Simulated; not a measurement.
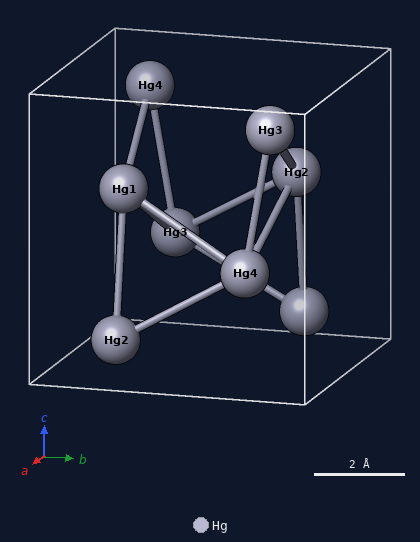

Fig. 1: The structure (ball-and-stick view of the cell 2 times as large as that of the calculation, set on its symmetry axes, seen slightly off an axis; atoms are numbered from 1 in the order of the input). Near neighbours in the crystal (not all of them lie inside the picture): Hg has 6 Hg at 3.39 to 3.40 Å.

# Hg (charge +0.1): single-point calculation

- system: Hg (4 atoms in the cell, total charge +0.1)
- method: DFT PBE, scalar-relativistic, plane waves, PAW, no spin polarisation

The structure derives from a Materials Project entry. Figures and captions count atoms from 1; the log counts them from 0 in places.

Input file:
```yaml
crystal:
  lattice:
    - [-3.227143, 3.227143, 3.344697]
    - [3.227143, -3.227143, 3.344697]
    - [3.227143, 3.227143, -3.344697]
  atoms:
    - { symbol: Hg, position: [0.875, 0.329267, 0.954267] }
    - { symbol: Hg, position: [0.375, 0.920733, 0.045733] }
    - { symbol: Hg, position: [0.670733, 0.625, 0.545733] }
    - { symbol: Hg, position: [0.079267, 0.125, 0.454267] }
total_charge: 0.1
basis:
  ecutwfc: 420
  fft_grid_basis: typed
kpoints:
  mp_grid: { grid: [8, 8, 8] }
hamiltonian:
  xc: pbe
  pseudopotentials: { kind: paw }
scf:
  occupations: { method: gaussian, width: 0.05 }
output:
  forces: true
  stress: true
  eigenvalues: true
  bader: true
  write_density: true
  volumetric_format: npy
```

Command:
```bash
dft run input.yaml --threads 1 --pin off --max-ram 2560MiB --backend cpu --events-out ev --progress --plain --runs-dir out
```

What the program printed:
```
Engine: dft, aarch64-unknown-linux-gnu
Pseudopotentials: kind: paw
Pseudopotential: Hg, paw, valence charge 20, recommended cutoff 420 eV (normal), Hg.paw
Functional definition: PBE
  parameter kappa = 0.804
  parameter beta = 0.06672455060314922
  exchange = pbe_x(kappa = kappa, mu = beta*pi^2/3)
  correlation = pbe_c(beta = beta)
Crystal: 4 atoms, lattice volume = 139.333 Å³
Basis set: ecut = 420 eV, 2723 PW (Γ), exchange–correlation on 80×80×80 points (8 copies of the dense FFT grid, shifted against one another)
Bands: 48, of which v1, the nominal top of the filled ones, is band 40 counted from 1 (39 counted from 0)
Symmetry: 8 space group operations
Space group: I-42d (ITA 122), of the structure as read, at distance tolerance 5.2e-5 Å
k-points: 59 of 512 (time reversal used)
Non-local potential: Hg, projectors of the file, l = 0: 3, l = 1: 2, l = 2: 2, l = 3: 1
PAW form: soft (Blöchl's): semilocal exchange-correlation on the pseudo side does not see the compensation charge
PAW one-centre angular grid: Hg, 590 points (default); XC on 64 Gauss nodes
Initial density: superposition of atomic densities (neutral atoms scaled as one to the charged cell's electrons: chi_scale 0, normalization atom), corrected by the library's trained network
Initial wavefunctions: pseudopotential atomic-orbital guess
Functional: x = pbe(κ = 0.804, μ = 0.2195149727645171), c = pbe(β = 0.06672455060314922)
SCF iter   1: F=—  HF=-55254.548495 eV  |F-HF|=—  |Δ(HF+E_count)|=         —  Δρ=6.58e-3  dr2=7.83e-2  ethr=1.77e-3  ⟨swp⟩=6.9  Hψ=10197  notcnv=0  defer=23
preconditioner: auto → Resta (q_TF=auto, 2.487 Å⁻¹)  ε∞=5.9  [insulator: Δε(μ)=0.067 eV  Ē_g=9.804 eV  σ=0.050 eV  W_gap=0.60  n_scr=42 (ndim 8)  ℏωp=21.8 eV  f_vac=0.092  D(μ)=0.58/eV (n_scr^D=0)  ε∞_Penn≈5.9]
SCF iter   2: F=—  HF=-55254.527426 eV  |F-HF|=—  |Δ(HF+E_count)|=   2.11e-2  Δρ=1.87e-3  dr2=9.53e-3  ethr=9.80e-5  ⟨swp⟩=2.4  Hψ=4811  notcnv=0  defer=149
SCF iter   3: F=—  HF=-55254.525672 eV  |F-HF|=—  |Δ(HF+E_count)|=   1.75e-3  Δρ=7.60e-4  dr2=1.15e-3  ethr=1.19e-5  ⟨swp⟩=2.0  Hψ=4062  notcnv=0  defer=91
automatic band count: iteration 3 solves 47 bands in place of 48: the levels show a gap, and the empty bands left out lie too high to hold charge; the band table lists the bands solved (type scf.n_extra_bands for more)
SCF iter   4: F=—  HF=-55254.526235 eV  |F-HF|=—  |Δ(HF+E_count)|=   5.63e-4  Δρ=1.72e-4  dr2=7.87e-5  ethr=1.44e-6  ⟨swp⟩=2.3  Hψ=4026  notcnv=0  defer=91
SCF iter   5: F=—  HF=-55254.526311 eV  |F-HF|=—  |Δ(HF+E_count)|=   7.57e-5  Δρ=6.77e-5  dr2=8.32e-6  ethr=9.85e-8  ⟨swp⟩=2.0  Hψ=3894  notcnv=0  defer=91
SCF iter   6: F=—  HF=-55254.526323 eV  |F-HF|=—  |Δ(HF+E_count)|=   1.21e-5  Δρ=1.40e-5  dr2=4.03e-7  ethr=1.04e-8  ⟨swp⟩=2.0  Hψ=4065  notcnv=0  defer=91
SCF iter   7: F=-55254.526324 eV  HF=-55254.526324 eV  |F-HF|=2.72e-8  |Δ(HF+E_count)|=   7.24e-7  Δρ=5.80e-6  dr2=5.38e-8  ethr=1.25e-10  ⟨swp⟩=9.7  Hψ=11453  notcnv=0
SCF 1 converged in 7 iterations: F = -55254.526324 eV  dr2 = 5.38e-8
  greatest PAW one-centre occupation: 1.000 electrons in one spin orbital (limit 2), on the Hg atom at site 3 (counted from 0), in its partial waves of l = 0
```

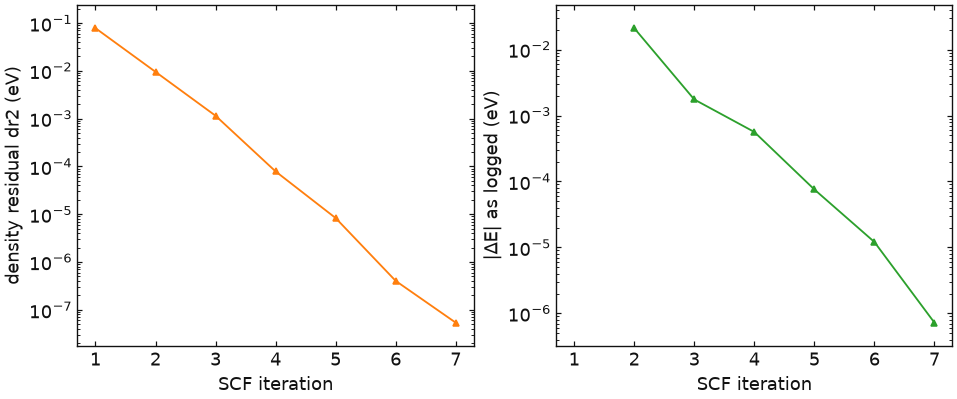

Fig. 2: Convergence of the self-consistent field: density residual dr2 and size of the energy change against the SCF iteration. The residual falls at every step.

```
SCF converged after 7 iterations
Free energy (F): -55254.526324 eV
Harris-Foulkes:  -55254.526324 eV  (|F-HF|=2.72e-8)
Internal energy: -55254.525604 eV  (E = F + TS)
E sigma→0 (E₀):  -55254.525964 eV
Entropy (-TS):   -0.000720 eV (-0.180 meV/atom)
Fermi energy:    7.960428 eV
--- Per-component energies (eV) ---
  E_band       = -1999.530956
  E_kinetic    = 2417.926415
  E_local      = -12600.550659  (includes V_loc(G=0)·N_el)
  E_nonlocal   = 291.471422
  E_hartree    = 5358.227175
  E_xc         = -879.425160
  E_vxc        = -1045.347142  (∫ρ·V_xc dr)
  E_paw        = -39783.497132  (= ΣΔE_a)
  E_vpaw       = -1779.513808  (= ΣTr[D̂ρ^β])
  E_aug_tail   = 0.003689  (compensation charges beyond the density's cutoff)
  E_ewald      = -10058.681355
  E_smearing   = -0.000720  (= −TS)
  E_closure    = 0.000000  (closes the sum)
  E_deformation_potential = 1.274793  (in the stress; not in F)
  Σ components = -55254.526324   (vs F -55254.526324, Δ=0.00e0)
--- Forces (eV/Å), atoms counted from 1 ---
  atom   1  Hg    -0.01159183     0.00000000    -0.00000000
  atom   2  Hg     0.01159183    -0.00000000    -0.00000000
  atom   3  Hg    -0.00000000     0.01159183    -0.00000000
  atom   4  Hg    -0.00000000    -0.01159183    -0.00000000
  max |Σ_I F_I| component: 1.82e-17 eV/Å
--- Stress (GPa, compression-positive) ---
       -0.633315      -0.000000       0.000000
        0.000000      -0.633315       0.000000
        0.000000       0.000000       0.160985
  P = ⅓ Tr σ = -0.3685 GPa (-3.685 kbar)
--- Band table (eV; the first three rows and the last of 59) ---
  k-point 0: bands = ["-105.6194", "-105.6191", "-105.6191", "-105.6191", "-54.0760", "-54.0760", "-54.0733", "-54.0695", "-54.0693", "-54.0693", "-54.0690", "-54.0682", "-54.0662", "-54.0662", "-54.0630", "-54.0623", "1.7909", "1.8307", "2.0480", "2.0574", "2.2014", "2.2653", "2.3257", "2.3369", "2.3761", "2.3761", "2.4927", "2.4927", "2.5028", "2.6219", "2.6219", "2.7674", "2.8135", "2.8135", "2.9540", "2.9540", "2.9635", "7.6348", "7.6348", "8.1873", "10.4995", "10.4995", "11.2229", "11.2229", "11.9582", "12.2803", "12.3555"]
  k-point 1: bands = ["-105.6194", "-105.6192", "-105.6191", "-105.6191", "-54.0762", "-54.0761", "-54.0729", "-54.0698", "-54.0696", "-54.0692", "-54.0686", "-54.0682", "-54.0662", "-54.0662", "-54.0630", "-54.0624", "1.8432", "1.8516", "2.0630", "2.0651", "2.1876", "2.1886", "2.2317", "2.2909", "2.4424", "2.4736", "2.4774", "2.5555", "2.5831", "2.6154", "2.6303", "2.7486", "2.8125", "2.8223", "2.9297", "2.9538", "2.9582", "7.2754", "7.6122", "7.9083", "10.1914", "10.2080", "11.1643", "11.3227", "12.4730", "12.7358", "12.8934"]
  k-point 2: bands = ["-105.6194", "-105.6192", "-105.6191", "-105.6191", "-54.0764", "-54.0762", "-54.0722", "-54.0702", "-54.0696", "-54.0688", "-54.0685", "-54.0680", "-54.0663", "-54.0663", "-54.0630", "-54.0626", "1.8757", "1.9339", "2.0548", "2.0630", "2.0863", "2.1668", "2.2197", "2.2574", "2.5123", "2.5323", "2.5621", "2.5769", "2.6432", "2.6820", "2.7040", "2.7825", "2.8032", "2.8257", "2.8778", "2.9622", "2.9666", "6.2287", "7.5597", "7.6975", "9.5821", "9.5925", "11.5123", "11.8160", "13.4452", "13.6321", "14.0006"]
  k-point 58: bands = ["-105.6193", "-105.6193", "-105.6192", "-105.6192", "-54.0762", "-54.0762", "-54.0708", "-54.0708", "-54.0700", "-54.0700", "-54.0688", "-54.0688", "-54.0657", "-54.0657", "-54.0627", "-54.0627", "1.8499", "1.8499", "2.2058", "2.2058", "2.2306", "2.2306", "2.3087", "2.3087", "2.4875", "2.4875", "2.5220", "2.5220", "2.6026", "2.6026", "2.6668", "2.6668", "2.6812", "2.6812", "2.9905", "2.9905", "5.5890", "5.5890", "5.7659", "5.7659", "8.3121", "8.3121", "12.5951", "12.5951", "14.9593", "14.9593", "15.0028"]
--- Bader charges: 4 sites ---
  site symbol  charge [e]  shift [e]
     0     Hg      0.0250     0.0000
     1     Hg      0.0250     0.0000
     2     Hg      0.0250     0.0000
     3     Hg      0.0250     0.0000
  estimated error of the sums over rays = 9.2e-5 e
```

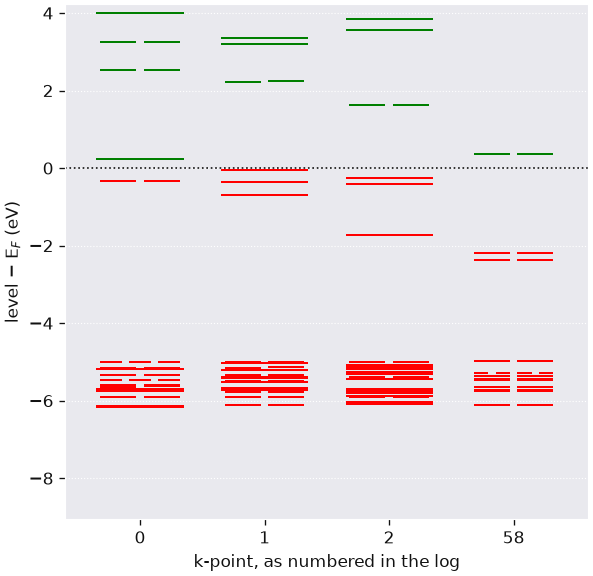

Fig. 3: Kohn–Sham levels near the Fermi level (dotted) at the few k-points that the log prints; levels within 0.02 eV of each other stand side by side. The system is metallic on the full mesh.

Summary:

- outcome: converged
- space group (tolerance 0.01 Å): I-42d (122)
- electrons treated: 79.900
- free energy: −55254.5263 eV
- Fermi energy: 7.960 eV
- gap on the k-point mesh: none (metallic)
- pressure: −0.37 GPa
- largest force (length of the vector): 0.012 eV/Å
- hardware: 1 thread of Arm Neoverse N1, 98 GiB of memory available, shared host
- wall time: 74 s
- peak memory: 0.49 GiB

Notes:

Spin–orbit coupling is left out, which matters for Hg.
